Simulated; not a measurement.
# CH₂ClN: a spread of methods and bases

Aim: run CH₂ClN under a spread of inputs, and see what each costs and gives.

Method: the settings change from run to run; program: unnamed code, Gaussian basis.

1 further run of the same task is left out (it didn't finish).

### Step 1. The geometry

The geometry comes from an earlier relaxation with PBE0-D4 in a triple-zeta def2 set; it is a stationary point.

SMILES `N=CCl`, 5 atoms, charge 0, spin multiplicity 1.

Atoms are counted from 1 here; the program's logs count them from 0.

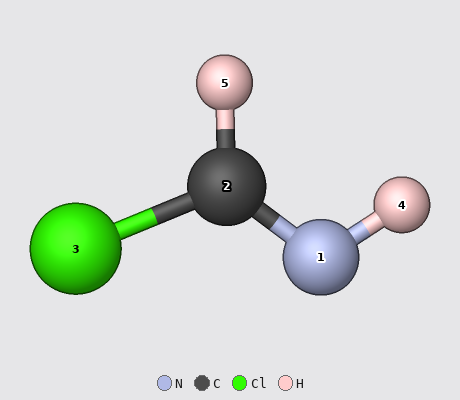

The structure; nitrogen light blue, carbon dark grey, chlorine green, hydrogen pink; atoms are numbered from 1 in the order of the file.

### Step 2. BLYP/def2-SVP

This run has charge +1, multiplicity 2, coordinates scaled by 1.12.

in.yaml

```yaml
crystal:
  periodic: [false, false, false]
  atoms:
    - {symbol: N, position_ang: [-0.845342, -0.659055, -0.304913]}
    - {symbol: C, position_ang: [0.269826, 0.074160, 0.108244]}
    - {symbol: Cl, position_ang: [1.694633, -0.761978, 1.118930]}
    - {symbol: H, position_ang: [-1.568631, 0.007150, -0.883880]}
    - {symbol: H, position_ang: [0.505402, 1.257291, -0.084637]}
basis:
  gaussian: {orbitals: def2-SVP}
total_charge: 1
magnetization: {spin_polarized: true, initial_magnetization: 1}
hamiltonian: {xc: {name: BLYP}}
output: {forces: true}
```

The run is started by

```
$ dft run in.yaml --threads 2 --pin off --events-out ev --progress --plain --max-ram 4352MiB
```

The program printed:

```text
Functional definition: BLYP
  name "BLYP"
  cite "Becke, Phys. Rev. A 38, 3098 (1988) doi:10.1103/PhysRevA.38.3098"
  cite "Lee, Yang & Parr, Phys. Rev. B 37, 785 (1988) doi:10.1103/PhysRevB.37.785"
  parameter beta = 0.0042
  parameter a = 0.04918
  parameter b = 0.132
  parameter c = 0.2533
  parameter d = 0.349
  exchange = b88_x(beta = beta)
  correlation = lyp_c(a = a, b = b, c = c, d = d)
641 factors; their error is unknown
mean field evaluation 1: about -15043.0288 eV, gradient 6.2e1 eV
mean field evaluation 2: about -14929.4031 eV, gradient 1.2e2 eV
mean field evaluation 4: about -15051.6033 eV, gradient 4.8e1 eV
mean field evaluation 8: about -15062.6789 eV, gradient 8.3e0 eV
mean field evaluation 16: about -15063.0252 eV, gradient 2.9e0 eV
mean field evaluation 32: about -15063.1540 eV, gradient 6.5e-5 eV
mean field evaluation 64: about -15063.1540 eV, gradient 4.1e-3 eV
mean field -15063.15399408 eV, -553.5606991098 hartree, gradient 2.5e-6 eV, S^2 0.761753; 7 other end points of the search recorded, 0 dependent functions left out
the calculation of the forces begins
reference -15063.15423205 eV, -553.5607078550 hartree; 16, 15 occupied and 40, 41 virtual orbitals, 641 factors
Total energy: -15063.15423205 eV, -553.5607078550 hartree
Atom 0 at    -0.845342    -0.659055    -0.304913 Å, force     3.654519     4.988866    -0.282824 eV/Å
Atom 1 at     0.269826     0.074160     0.108244 Å, force    -1.947602    -2.159821    -0.043960 eV/Å
Atom 2 at     1.694633    -0.761978     1.118930 Å, force    -2.367887     1.292416    -1.444448 eV/Å
Atom 3 at    -1.568631     0.007150    -0.883880 Å, force     1.019620    -1.687810     1.697220 eV/Å
Atom 4 at     0.505402     1.257291    -0.084637 Å, force    -0.358650    -2.433651     0.074012 eV/Å
Dipole moment:    -0.506688     0.586853    -0.395589 e Å
```

Wall time 3.4 s (2 threads of Arm Neoverse V1, shared host).

Largest force 6.191 eV/Å, ⟨S²⟩ 0.762.

### Step 3. B3LYP5/x2c-TZVPPall

This run has atoms shaken by 0.08 Å, the search for lower states set to full.

in.yaml

```yaml
crystal:
  periodic: [false, false, false]
  atoms:
    - {symbol: N, position_ang: [-0.678974, -0.533049, -0.166171]}
    - {symbol: C, position_ang: [0.362295, 0.069012, 0.215970]}
    - {symbol: Cl, position_ang: [1.623101, -0.554367, 1.125662]}
    - {symbol: H, position_ang: [-1.366421, 0.054934, -0.720842]}
    - {symbol: H, position_ang: [0.538537, 1.102611, -0.077368]}
basis:
  gaussian: {orbitals: x2c-TZVPPall}
hamiltonian: {xc: {name: B3LYP5}}
scf: {lower_state_search: full}
output: {forces: true}
```

Launched as before.

The program printed, cut to the lines that bear on the results:

```text
Functional definition: B3LYP5
  name "B3LYP5"
  cite "Stephens, Devlin, Chabalowski & Frisch, J. Phys. Chem. 98, 11623 (1994) doi:10.1021/j100096a001"
  cite "Becke, Phys. Rev. A 38, 3098 (1988) doi:10.1103/PhysRevA.38.3098"
  cite "Lee, Yang & Parr, Phys. Rev. B 37, 785 (1988) doi:10.1103/PhysRevB.37.785"
  cite "Vosko, Wilk & Nusair, Can. J. Phys. 58, 1200 (1980) doi:10.1139/p80-159"
[...]
750 factors; their error is unknown
[...]
mean field -15119.92561097 eV, -555.6470175493 hartree, gradient 3.9e-5 eV, S^2 0.000000; 0 other end points of the search recorded, 0 dependent functions left out
[...]
reference -15119.92580475 eV, -555.6470246707 hartree; 16, 16 occupied and 116, 116 virtual orbitals, 750 factors
Total energy: -15119.92580475 eV, -555.6470246707 hartree
Relativity: scalar
Atom 0 at    -0.678974    -0.533049    -0.166171 Å, force    -0.449591    -0.059279     0.013543 eV/Å
Atom 1 at     0.362295     0.069012     0.215970 Å, force    -2.095805     1.430767    -1.896945 eV/Å
Atom 2 at     1.623101    -0.554367     1.125662 Å, force     0.806003    -0.885923     0.757645 eV/Å
Atom 3 at    -1.366421     0.054934    -0.720842 Å, force     1.440447    -0.628768     0.877524 eV/Å
Atom 4 at     0.538537     1.102611    -0.077368 Å, force     0.298946     0.143204     0.248233 eV/Å
Dipole moment:    -0.001787     0.436710    -0.148204 e Å
```

Run time: 1.7 s. Hardware: 2 threads of Arm Neoverse V1, shared host.

Largest force 3.168 eV/Å, dipole 2.22 D.

### Step 4. PBE0/def2-TZVPD

This run has multiplicity 3, finite nuclei, relativity set to none, the search for lower states set to off.

in.yaml

```yaml
crystal:
  periodic: [false, false, false]
  atoms:
    - {symbol: N, position_ang: [-0.754770, -0.588442, -0.272244]}
    - {symbol: C, position_ang: [0.240916, 0.066214, 0.096646]}
    - {symbol: Cl, position_ang: [1.513065, -0.680338, 0.999044]}
    - {symbol: H, position_ang: [-1.400563, 0.006384, -0.789179]}
    - {symbol: H, position_ang: [0.451252, 1.122581, -0.075569]}
basis:
  gaussian: {orbitals: def2-TZVPD, nuclear_model: gaussian}
magnetization: {spin_polarized: true, initial_magnetization: 2}
hamiltonian: {xc: {name: PBE0}, pseudopotentials: {relativity: none}}
scf: {lower_state_search: off}
output: {forces: true}
```

Same command.

The program printed, cut to the lines that bear on the results:

```text
Functional definition: PBE0
  name "PBE0"
  cite "Adamo & Barone, J. Chem. Phys. 110, 6158 (1999) doi:10.1063/1.478522"
  cite "Perdew, Burke & Ernzerhof, Phys. Rev. Lett. 77, 3865 (1996) doi:10.1103/PhysRevLett.77.3865"
  parent pbe
[...]
763 factors; their error is unknown
[...]
mean field -15071.06421367 eV, -553.8513943180 hartree, gradient 1.5e-6 eV, S^2 2.007770; 0 other end points of the search recorded, 0 dependent functions left out
[...]
reference -15071.06425286 eV, -553.8513957585 hartree; 17, 15 occupied and 121, 123 virtual orbitals, 763 factors
Total energy: -15071.06425286 eV, -553.8513957585 hartree
Atom 0 at    -0.754770    -0.588442    -0.272244 Å, force    -4.878559    -0.754470    -3.489154 eV/Å
Atom 1 at     0.240916     0.066214     0.096646 Å, force     6.802270     2.282368     3.627538 eV/Å
Atom 2 at     1.513065    -0.680338     0.999044 Å, force    -0.176715     0.064152     0.099300 eV/Å
Atom 3 at    -1.400563     0.006384    -0.789179 Å, force    -1.370465    -1.356498     0.340969 eV/Å
Atom 4 at     0.451252     1.122581    -0.075569 Å, force    -0.376531    -0.235552    -0.578653 eV/Å
Dipole moment:    -0.357420     0.295671    -0.230541 e Å
Checks for a lower state left out: stability, starts, cluster_reference, orbital_swaps, neighbouring_geometries, increment
```

Run time: 9.5 s. Hardware: 2 threads of Arm Neoverse V1, shared host; peak memory 0.35 GiB.

Largest force 8.040 eV/Å, dipole 2.49 D, ⟨S²⟩ 2.008.

### Step 5. PBE0/cc-pVDZ

This run has a grid of angular degree 23, a point charge of -1.00 e beside it, D3(BJ) with three-body dispersion, the search for lower states set to off.

Edit in.yaml of step 4 so:

```diff
@@ -9,5 +9,4 @@
 basis:
-  gaussian: {orbitals: def2-TZVPD, nuclear_model: gaussian}
-magnetization: {spin_polarized: true, initial_magnetization: 2}
-hamiltonian: {xc: {name: PBE0}, pseudopotentials: {relativity: none}}
+  gaussian: {orbitals: cc-pVDZ, final_grid: {core_spheres: 8, valence_spheres: 7, degree: 23}, point_charges: [{charge: -1.00, position_ang: [6.316, 0.592, -0.516]}]}
+hamiltonian: {xc: {name: PBE0}, dispersion: d3bjatm}
 scf: {lower_state_search: off}
```

Launched as before.

The program printed, cut to the lines that bear on the results:

```text
Functional definition: PBE0
  name "PBE0"
  cite "Adamo & Barone, J. Chem. Phys. 110, 6158 (1999) doi:10.1063/1.478522"
  cite "Perdew, Burke & Ernzerhof, Phys. Rev. Lett. 77, 3865 (1996) doi:10.1103/PhysRevLett.77.3865"
  parent pbe
[...]
549 factors; integrals over basis functions are off by at most 9.9e-4 eV
[...]
mean field -15074.70896138 eV, -553.9853363261 hartree, gradient 6.6e-6 eV, S^2 0.000000; 0 other end points of the search recorded, 0 dependent functions left out
[...]
reference -15074.70897821 eV, -553.9853369446 hartree; 16, 16 occupied and 40, 40 virtual orbitals, 549 factors
Total energy: -15074.77542643 eV, -553.9877788716 hartree
Atom 0 at    -0.754770    -0.588442    -0.272244 Å, force    -0.548068    -0.739061    -0.056136 eV/Å
Atom 1 at     0.240916     0.066214     0.096646 Å, force     0.424378     0.179832     0.197364 eV/Å
Atom 2 at     1.513065    -0.680338     0.999044 Å, force     0.081807    -0.038539     0.063156 eV/Å
Atom 3 at    -1.400563     0.006384    -0.789179 Å, force    -0.090518     0.258965    -0.147913 eV/Å
Atom 4 at     0.451252     1.122581    -0.075569 Å, force     0.139372     0.319421    -0.051236 eV/Å
Dipole moment:     0.006488     0.479558    -0.164776 e Å
Checks for a lower state left out: stability, starts, cluster_reference, orbital_swaps, neighbouring_geometries, increment
```

Wall time 0.4 s (2 threads of Arm Neoverse V1, shared host).

Largest force 0.922 eV/Å, dipole 2.44 D.

### Step 6. B97/pcseg-2

This run has density fitting with cc-pVTZ-jkfit, high accuracy.

in.yaml

```yaml
crystal:
  periodic: [false, false, false]
  atoms:
    - {symbol: N, position_ang: [-0.754770, -0.588442, -0.272244]}
    - {symbol: C, position_ang: [0.240916, 0.066214, 0.096646]}
    - {symbol: Cl, position_ang: [1.513065, -0.680338, 0.999044]}
    - {symbol: H, position_ang: [-1.400563, 0.006384, -0.789179]}
    - {symbol: H, position_ang: [0.451252, 1.122581, -0.075569]}
basis:
  gaussian: {orbitals: pcseg-2, fitting: {mean_field: cc-pVTZ-jkfit}}
hamiltonian: {xc: {name: B97}}
accuracy: high
```

Launched as before.

The program printed, cut to the lines that bear on the results:

```text
Functional definition: B97
  name "B97"
  cite "Becke, J. Chem. Phys. 107, 8554 (1997) doi:10.1063/1.475007"
[...]
      + integral(e_c_pw_opposite_spin*poly(b97_u_opposite, cos0, cos1, cos2))
339 factors; integrals over basis functions are off by at most 9.4e-1 eV
[...]
mean field -15080.70122035 eV, -554.2055477816 hartree, gradient 7.4e-8 eV, S^2 0.000000; 0 other end points of the search recorded, 0 dependent functions left out
reference -15080.70122228 eV, -554.2055478524 hartree; 16, 16 occupied and 106, 106 virtual orbitals, 339 factors
Total energy: -15080.70122228 eV, -554.2055478524 hartree
```

It took 6.5 s on 2 threads of Arm Neoverse V1, shared host; peak memory 0.25 GiB.

### Step 7. CCSD(T)/6-31++G**

Options: charge +1, multiplicity 2, high accuracy.

Edit in.yaml of step 6 so:

```diff
@@ -9,4 +9,7 @@
 basis:
-  gaussian: {orbitals: pcseg-2, fitting: {mean_field: cc-pVTZ-jkfit}}
-hamiltonian: {xc: {name: B97}}
+  gaussian: {orbitals: "6-31++G**"}
+total_charge: 1
+magnetization: {spin_polarized: true, initial_magnetization: 1}
+hamiltonian: {xc: {name: HF}}
+correlation: {method: ccsd_t}
 accuracy: high
```

The command is unchanged.

The program printed, cut to the lines that bear on the results:

```text
Functional definition: HF
  name "HF"
  cite "Fock, Z. Phys. 61, 126 (1930) doi:10.1007/BF01340294"
  parent pbe
[...]
1495 factors; integrals over basis functions are off by at most 3.5e-9 eV
[...]
mean field -15036.43842771 eV, -552.5789201543 hartree, gradient 1.8e-8 eV, S^2 0.841918; 9 other end points of the search recorded, 0 dependent functions left out
determinant -15036.43842771 eV, -552.5789201543 hartree, with singles and doubles -15047.98923284 eV, -553.0034044135 hartree
determinant -15036.00760319 eV, -552.5630876451 hartree, with singles and doubles -15047.79860905 eV, -552.9963991183 hartree
determinant -15035.39446749 eV, -552.5405553240 hartree, with singles and doubles -15047.28965140 eV, -552.9776952698 hartree
determinant -15034.95096895 eV, -552.5242570531 hartree, with singles and doubles -15047.52756627 eV, -552.9864384800 hartree
[...]
determinant -15036.43842771 eV, -552.5789201543 hartree, with singles and doubles -15048.00138102 eV, -553.0038508509 hartree
determinant -15036.00760319 eV, -552.5630876451 hartree, with singles and doubles -15047.80934068 eV, -552.9967934985 hartree
determinant -15034.95096895 eV, -552.5242570531 hartree, with singles and doubles -15047.90822853 eV, -553.0004275599 hartree
7 core orbitals not correlated: weight in the atoms' cores, before any rotation towards them, 1.000 or more for the frozen orbitals, at most 0.000 for the correlated occupied ones
reference -15036.43842771 eV, -552.5789201543 hartree; 9, 8 occupied and 57, 58 virtual orbitals, 1495 factors
second order -10.49121763 eV of doubles, -0.00000000 eV of singles
cycle   1  -11.56295706 eV  change   -3.7e-6 eV  update   3.2e-6
[...]
cycle  19  -11.56296147 eV  change  -9.0e-10 eV  update   2.1e-9
perturbative correction -0.41723505 eV, -0.0153331054 hartree
Total energy: -15048.41862424 eV, -553.0191842562 hartree
```

Run time: 44 s. Hardware: 2 threads of Arm Neoverse V1, shared host; peak memory 0.57 GiB.

⟨S²⟩ 0.842, T1 0.033.

### Step 8. RPA/def2-mTZVPP

This run has atoms shaken by 0.15 Å.

in.yaml

```yaml
crystal:
  periodic: [false, false, false]
  atoms:
    - {symbol: N, position_ang: [-0.907919, -0.669689, -0.151265]}
    - {symbol: C, position_ang: [0.333884, 0.240587, 0.137628]}
    - {symbol: Cl, position_ang: [1.432309, -0.685126, 0.836978]}
    - {symbol: H, position_ang: [-1.454392, -0.141982, -0.791733]}
    - {symbol: H, position_ang: [0.424333, 0.857748, -0.192635]}
basis:
  gaussian: {orbitals: def2-mTZVPP}
hamiltonian: {xc: {name: HF}}
correlation: {method: rpa}
```

Launched as before.

The program printed:

```text
Functional definition: HF
  name "HF"
  cite "Fock, Z. Phys. 61, 126 (1930) doi:10.1007/BF01340294"
  parent pbe
  exchange = exact_x
  correlation = 0
726 factors; integrals over basis functions are off by at most 1.0e-3 eV
mean field evaluation 1: about -15036.0133 eV, gradient 3.4e1 eV
mean field evaluation 2: about -15036.0149 eV, gradient 3.4e1 eV
mean field evaluation 4: about -15038.8646 eV, gradient 3.9e0 eV
mean field evaluation 8: about -15038.9450 eV, gradient 3.5e-1 eV
mean field -15038.94697671 eV, -552.6711076297 hartree, gradient 1.9e-6 eV, S^2 0.000000; 0 other end points of the search recorded, 0 dependent functions left out; unrestricted orbitals would lower it
mean field evaluation 16: about -15038.8371 eV, gradient 1.3e1 eV
unrestricted determinant -15039.97047158 eV, -552.7087203725 hartree, S^2 0.7943
7 core orbitals not correlated: weight in the atoms' cores, before any rotation towards them, 1.000 or more for the frozen orbitals, at most 0.000 for the correlated occupied ones
reference -15038.94697671 eV, -552.6711076297 hartree; 9, 9 occupied and 64, 64 virtual orbitals, 726 factors
Total energy: -15053.95409164 eV, -553.2226089313 hartree
```

Run time: 0.9 s. Hardware: 2 threads of Arm Neoverse V1, shared host.

### Step 9. r2SCAN/pcseg-2

Options: atoms shaken by 0.03 Å, rVV10 dispersion.

in.yaml

```yaml
crystal:
  periodic: [false, false, false]
  atoms:
    - {symbol: N, position_ang: [-0.734224, -0.627781, -0.250766]}
    - {symbol: C, position_ang: [0.243080, 0.053545, 0.141121]}
    - {symbol: Cl, position_ang: [1.477725, -0.697622, 0.998963]}
    - {symbol: H, position_ang: [-1.404133, 0.016926, -0.799938]}
    - {symbol: H, position_ang: [0.513616, 1.111267, -0.079754]}
basis:
  gaussian: {orbitals: pcseg-2}
hamiltonian: {xc: {name: r2SCAN}, dispersion: rvv10}
output: {forces: true}
```

Launched as before.

The program printed, cut to the lines that bear on the results:

```text
Functional definition: r2SCAN+rVV10
  name "r2SCAN+rVV10"
  cite "Furness, Kaplan, Ning, Perdew & Sun, J. Phys. Chem. Lett. 11, 8208 (2020) doi:10.1021/acs.jpclett.0c02405"
  cite "Furness, Kaplan, Ning, Perdew & Sun, J. Phys. Chem. Lett. 11, 9248 (2020) doi:10.1021/acs.jpclett.0c03077"
  cite "Vydrov & Van Voorhis, J. Chem. Phys. 133, 244103 (2010) doi:10.1063/1.3521275"
  cite "Sabatini, Gorni & de Gironcoli, Phys. Rev. B 87, 041108(R) (2013) doi:10.1103/PhysRevB.87.041108"
  cite "Ning et al., Phys. Rev. B 106, 075422 (2022) doi:10.1103/PhysRevB.106.075422"
  parent "r2scan"
[...]
686 factors; their error is unknown
[...]
mean field -15079.35448651 eV, -554.1560562255 hartree, gradient 1.6e-5 eV, S^2 0.000000; 0 other end points of the search recorded, 0 dependent functions left out
[...]
reference -15079.35449634 eV, -554.1560565868 hartree; 16, 16 occupied and 106, 106 virtual orbitals, 686 factors
Total energy: -15079.35449634 eV, -554.1560565868 hartree
Atom 0 at    -0.734224    -0.627781    -0.250766 Å, force    -1.696791     1.476561    -1.071015 eV/Å
Atom 1 at     0.243080     0.053545     0.141121 Å, force    -0.216004     0.929192    -1.040347 eV/Å
Atom 2 at     1.477725    -0.697622     0.998963 Å, force     1.172899    -0.599212     0.929717 eV/Å
Atom 3 at    -1.404133     0.016926    -0.799938 Å, force     1.233886    -1.240482     0.988238 eV/Å
Atom 4 at     0.513616     1.111267    -0.079754 Å, force    -0.493991    -0.566059     0.193408 eV/Å
Dipole moment:    -0.040510     0.489757    -0.164546 e Å
```

Wall time 3.3 s (2 threads of Arm Neoverse V1, shared host).

Largest force 2.491 eV/Å, dipole 2.49 D.

### Step 10. HSE06/def2-SVP

This run has unrestricted orbitals, atoms shaken by 0.15 Å.

in.yaml

```yaml
crystal:
  periodic: [false, false, false]
  atoms:
    - {symbol: N, position_ang: [-0.470892, -0.591681, -0.191850]}
    - {symbol: C, position_ang: [0.243416, -0.059942, 0.036319]}
    - {symbol: Cl, position_ang: [1.249547, -0.526739, 0.930423]}
    - {symbol: H, position_ang: [-1.057903, -0.157232, -0.901200]}
    - {symbol: H, position_ang: [0.449559, 1.073372, 0.155677]}
basis:
  gaussian: {orbitals: def2-SVP}
magnetization: {spin_polarized: true, initial_magnetization: 0}
hamiltonian: {xc: {name: HSE06}}
```

Launched as before.

The program printed, cut to the lines that bear on the results:

```text
Functional definition: HSE06
  name "HSE06"
  cite "Heyd, Scuseria & Ernzerhof, J. Chem. Phys. 118, 8207 (2003) doi:10.1063/1.1564060"
  cite "Krukau, Vydrov, Izmaylov & Scuseria, J. Chem. Phys. 125, 224106 (2006) doi:10.1063/1.2404663"
  cite "Heyd & Scuseria, J. Chem. Phys. 120, 7274 (2004) doi:10.1063/1.1668634"
  cite "Ernzerhof & Perdew, J. Chem. Phys. 109, 3313 (1998) doi:10.1063/1.476928"
  cite "Perdew, Burke & Ernzerhof, Phys. Rev. Lett. 77, 3865 (1996) doi:10.1103/PhysRevLett.77.3865"
  parent pbe
[...]
  # The whole range is PBE's own exchange, as in plane waves. The composition of these papers is wPBEh.
[...]
546 factors; integrals over basis functions are off by at most 9.0e-4 eV
50 factors; integrals over basis functions are off by at most 3.0e-7 eV
[...]
mean field -15055.24882914 eV, -553.2701896567 hartree, gradient 1.4e-5 eV, S^2 0.000000; 0 other end points of the search recorded, 0 dependent functions left out
reference -15055.24885073 eV, -553.2701904500 hartree; 16, 16 occupied and 40, 40 virtual orbitals, 546 factors
Total energy: -15055.24885073 eV, -553.2701904500 hartree
```

Wall time 1.1 s (2 threads of Arm Neoverse V1, shared host).

⟨S²⟩ 0.000.

### Step 11. All runs side by side

```
              level  charge  multiplicity               geometry  functions  energy (eV)   time
      BLYP/def2-SVP       1             2                 scaled         56   -15063.154  3.4 s
B3LYP5/x2c-TZVPPall       0             1                 shaken        132   -15119.926  1.7 s
    PBE0/def2-TZVPD       0             3                relaxed        138   -15071.064  9.5 s
       PBE0/cc-pVDZ       0             1  relaxed, point charge         56   -15074.775  0.4 s
        B97/pcseg-2       0             1                relaxed        122   -15080.701  6.5 s
  CCSD(T)/6-31++G**       1             2                relaxed         73   -15048.419   44 s
    RPA/def2-mTZVPP       0             1                 shaken         80   -15053.954  0.9 s
     r2SCAN/pcseg-2       0             1                 shaken        122   -15079.354  3.3 s
     HSE06/def2-SVP       0             1                 shaken         56   -15055.249  1.1 s
```

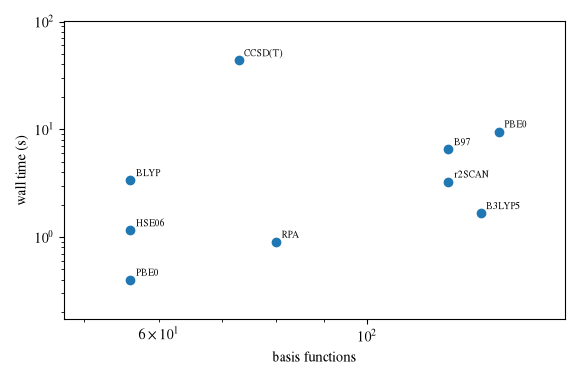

Wall time against the number of basis functions (shared host).

### Step 12. What came out

| quantity | value |
| --- | --- |
| runs | 9 |
| quickest | PBE0/cc-pVDZ, 0.4 s |
| slowest | CCSD(T)/6-31++G**, 44 s |

**Reading.** The runs differ in state or geometry as well as level, so their energies can't be set against each other. Run time spans a factor of 109, from PBE0/cc-pVDZ to CCSD(T)/6-31++G**. The jobs differ in tasks and options as well as level.
